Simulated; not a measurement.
# BaTe: vibrational heat capacity

BaTe in the cubic space group Pm3̄m; a = 4.115 Å. The phonons behind the curve were computed with LDA by density-functional perturbation theory on 4 × 4 × 4 wavevectors (a plane-wave cutoff of 420 eV and 16 × 16 × 16 k-points), at the computed lattice constants.

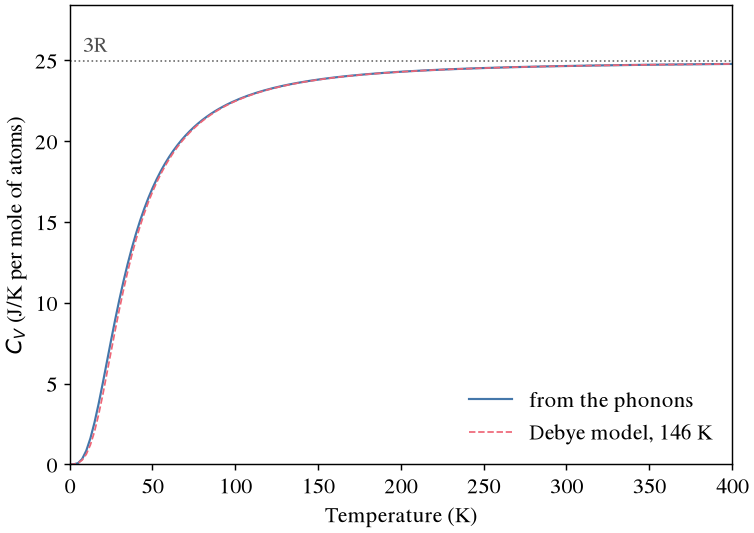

At 300 K the heat capacity is 24.6 J/K per mole of atoms, 99 % of the classical 3R = 24.9. It passes half of the classical value at 35 K. The highest phonon frequency is 131 cm⁻¹, which corresponds to 189 K: far below that temperature the stiffest modes are hardly excited. The dashed line is a Debye model with 146 K, taken from the second moment of the spectrum. It departs most near 22 K, where it is 0.7 J/K lower than the sum over the computed modes. All of this is harmonic, at constant volume.

BaTe normally takes another structure (Fm3̄m).

The run (DFPT phonons, LDA, BaTe, 2 atoms, k-mesh 16×16×16, cutoff 420 eV, q-mesh 4×4×4) took 14 min on 4 threads of Arm Neoverse V2, shared host.
